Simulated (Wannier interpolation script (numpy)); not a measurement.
# Spin Hall conductivity of Ir

Iridium (Ir), cubic, space group Fm3̄m (No. 225), a = 3.831 Å. The run is a PBE calculation with spin–orbit coupling in Quantum ESPRESSO; Wannier functions (6 × 6 × 6 k-points) carry it to the 144 × 144 × 144 points of the sum, with Fermi occupations at 300 K. In σ^z_xy the upper letter is the direction of the spin, the lower ones those of current and field. The unit, (ħ/e) S/cm, gives half the numbers of ħ/2e. In this cubic crystal one number holds for every such set of perpendicular axes, up to the sign.

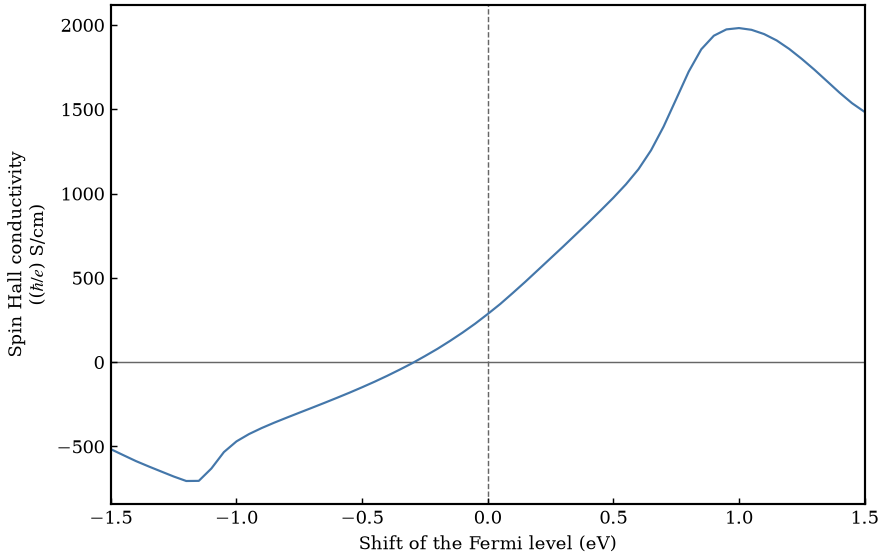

## Read from the plot

1. How large is the spin Hall conductivity at the Fermi level?
2. Does the sign change within the plot, and where?
3. Would a small change of filling matter?

## Answers

1. 286 (ħ/e) S/cm.
2. Yes, at about −0.30 eV.
3. Yes: within ±0.1 eV the value runs from 176 to 410 (ħ/e) S/cm.

The unnamed code, with its own potentials, gives 262 (ħ/e) S/cm for the same cell, so the digits say more than the method can. The horizontal axis shifts the Fermi level through fixed bands, a rough stand-in for doping or alloying. Only the intrinsic part is computed, which comes from the bands of the perfect crystal; scattering at impurities adds to it in experiment.

Measured cost of this study's runs, whether or not they are used above (PBE, spin-orbit, Ir, 1 atom, cutoff 789.1 eV), on shared hosts:

| program | run | k-mesh | hardware | wall time |
| --- | --- | --- | --- | --- |
| Quantum ESPRESSO's pw.x | SCF | 9×9×9 | 4 MPI ranks of Arm Neoverse N1 | 9.2 s |
| Quantum ESPRESSO's pw.x | states at fixed density | 6×6×6 | 4 MPI ranks of Arm Neoverse N1 | 93 s |
| Wannier interpolation script | sums over meshes up to 144×144×144 | 6×6×6 | 4 threads of Arm Neoverse N1 | 62 s |

Each time is that of one step. Some steps read the files of earlier runs, which need not all be listed here.
